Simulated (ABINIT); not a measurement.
A series of runs on BN (P6_3/mmc).

The structure is hexagonal, space group P6_3/mmc (No. 194). The conventional cell has a = 2.504 Å, b = 2.504 Å, c = 6.661 Å, α = 90.00°, β = 90.00°, γ = 120.00°. Nearest to B lie 3 N at 1.45 Å. N has 3 B at 1.45 Å nearest. Farther neighbours and most contacts between anions are not listed.

```xyz
4
Lattice="2.5040 0.0000 0.0000 -1.2520 2.1685 0.0000 0.0000 0.0000 6.6612" Properties=species:S:1:pos:R:3 pbc="T T T"
B     0.0000    1.4457    1.6653
B     1.2520    0.7228    4.9959
N     0.0000    1.4457    4.9959
N     1.2520    0.7228    1.6653
```

The cell and positions come from the Crystallography Open Database and are kept as given unless a step says otherwise.

One G0W0 run on LDA (6×6×2 mesh, 206 bands, screening to 244.9 eV, Godby-Needs plasmon pole) corrected all points of the mesh. The rows give the highest filled level at some of them and its correction, each set counted from its own valence top. Program: ABINIT 10.8.3.

```tsv
k point	LDA level (eV)	correction (eV)
(0.167, 0.167, 0.500)	-3.249	-0.313
(0.167, 0.000, 0.500)	-2.22	-0.389
(0.500, 0.000, 0.500)	-0.9315	-0.105
(0.500, 0.000, 0.000)	-0.4362	-0.054
(0.333, 0.333, 0.500)	0	0.000
```

Question: Fit the values against the LDA level by a straight line and predict the withheld point, (0.000, 0.000, 0.500) (LDA level = -1.326). How good is the prediction?

Least squares: the means are x = -1.367 and y = -0.172 eV; Σ(x − x̄)(y − ȳ) = 0.8249 and Σ(x − x̄)² = 7.195, so the slope is 0.1146.

correction: -0.016 +0.1146 x eV, with an r.m.s. residual of 0.064 eV. It predicts -0.168 eV; the run gave -0.341 eV, a miss of −0.173 eV, 44 % of the range of the series. The form is too simple for this series.

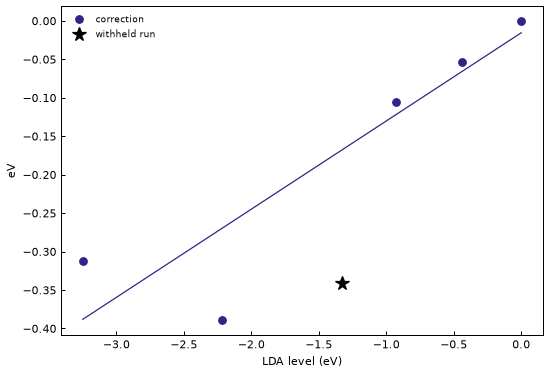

The fit and the withheld run.

A rigid shift has slope zero. Here the highest filled band is stretched by 11.5 %, and over these points the correction spans 0.39 eV. The scatter about the line shows that the correction follows the character of each state, not its energy alone.

Limits: not at the basis limit; coarse k mesh.

Wall times in the study that this comes from, which may hold more runs than are used here (ABINIT, LDA, BN, 4 atoms, cutoff 36 Ha), all on 4 MPI ranks of Arm Neoverse V1, shared host:

| run | k-mesh | bands | screening cutoff | frequencies | wall time |
| --- | --- | --- | --- | --- | --- |
| SCF | 9×9×4 | – | – | – | 12 s |
| states at fixed density | 6×6×2 | 214 | – | – | 66 s |
| screening | 6×6×2 | 206 | 9 Ha | plasmon pole | 2.1 min |
| G0W0 self-energy | 6×6×2 | 206 | 9 Ha | plasmon pole | 25 min |

Each time is that of one step. Some steps read the files of earlier runs, which need not all be listed here.

[Paths, hosts, dates, memory and timing lines, banners, echoed tables and standing remarks are left out of the program output.]

[Logs are printed without paths, hosts, clocks, repeated set-up lines and the standing remarks that a program may print on its own settings, such as how far it seeks lower states.]

[Runs of the session that timed out or met a known fault of the program may be left out.]

[Hosts, paths, dates, database ids (printed as entryN), source tags and the programs' standing remarks are cut or masked in the printed files.]

[G0W0 gaps are taken among the corrected bands and points alone; a level outside them can change the order at an edge.]

[Where the unnamed code stands beside ABINIT at settings called matched, ABINIT's density can come from a denser mesh and the files from another edition; pairs whose starting gaps differed by over 0.03 eV were left out, so agreement reads better than it is.]
